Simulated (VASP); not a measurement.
# CdS: electron bands, by element

Hawleyite (CdS) (space group F4̄3m, No. 216), with a = 5.833 Å. Computed with LDA and spin–orbit coupling in VASP (a plane-wave cutoff of 350 eV and 6 × 6 × 6 k-points). The size of the dots shows how much of each state lies on each element, as shares of the weight projected on atoms.

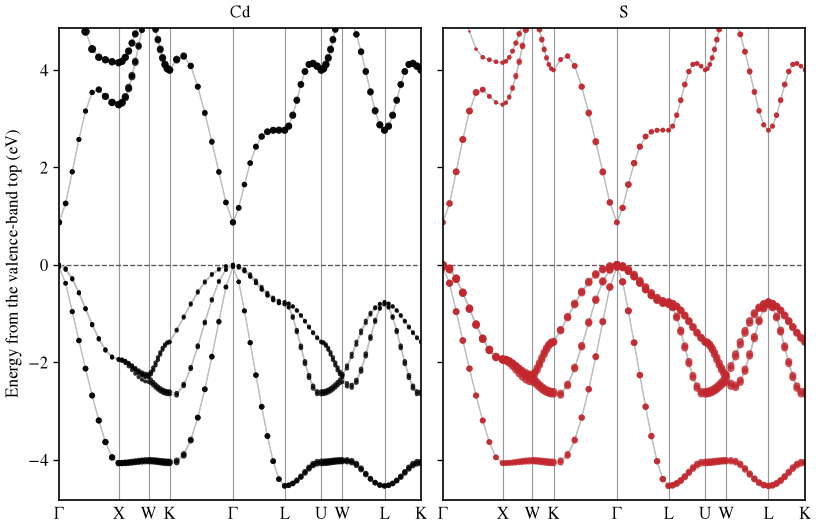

At the valence-band top, at Γ, 79 % of the weight lies on S and 21 % on Cd. At the conduction-band bottom, at Γ, 54 % of the weight lies on Cd and 46 % on S. Both band edges lie at Γ on this path. The smallest gap on the path, 0.87 eV, is a vertical one to within 0.01 eV. Gaps from LDA tend to fall short of measured ones, often by a third or more.

Measured cost: 42 s on 4 MPI ranks of Intel Xeon 6975P-C (Granite Rapids), shared host (VASP, SCF and bands, LDA, spin-orbit, CdS, 2 atoms, k-mesh 6×6×6, cutoff 350 eV).
